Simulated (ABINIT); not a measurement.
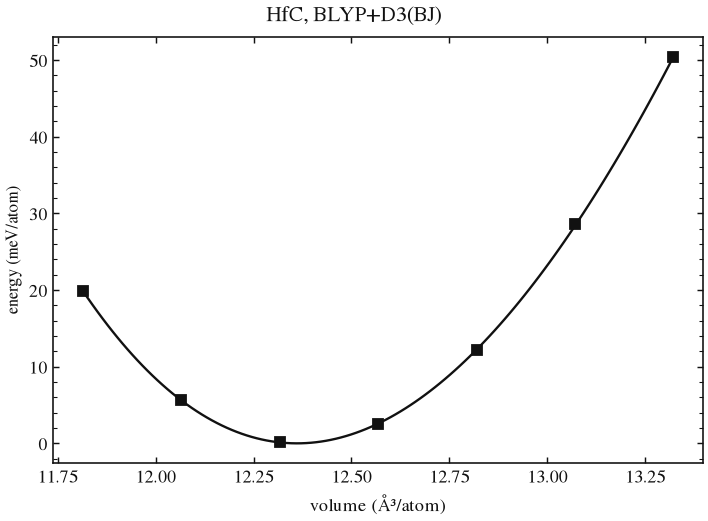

Plotted: energy against volume for HfC, space group Fm-3m (No. 225).

Structure:
```
CELL_PARAMETERS angstrom
0.00000 2.32500 2.32500
2.32500 0.00000 2.32500
2.32500 2.32500 0.00000
ATOMIC_POSITIONS crystal
Hf 0.50000 0.50000 0.50000
C 0.00000 0.00000 0.00000
```

How it was computed, with ABINIT 10.8.3: plane-wave DFT, no spin polarisation; energies at scaled volumes of the given cell, shape and fractions fixed, counted from the fit's minimum, third-order Birch-Murnaghan fit. Level: BLYP with D3(BJ).

- k mesh: 10×10×10
- occupations: Fermi–Dirac
- smearing width: 0.05 eV
- potentials: JTH PAW PBE v2.0
- wave cutoff: 517 eV
- program settings: ecut fine grid 1034.03 eV

From this curve and the settings, what does the calculation give for the pressure at the same points?

The pressure falls from 11.99 GPa at volume 11.81 Å³/atom to −15.84 GPa at 13.32 Å³/atom, and changes sign near 12.36 Å³/atom.

```tsv
volume (Å³/atom)	pressure (GPa)
11.81	11.99
12.07	6.09
12.32	0.76
12.57	-4.05
12.82	-8.42
13.07	-12.35
13.32	-15.84
```

Keep in mind: pressures at fixed basis lie under the slope of the energies.

Cost: the BLYP+D3(BJ) equation of state behind this (2 atoms in its input) took 90 s of wall time on one thread of Arm Neoverse V1. Launch command: `abinit run.abi > log 2>&1`. The host was shared with other jobs, which can slow a run.
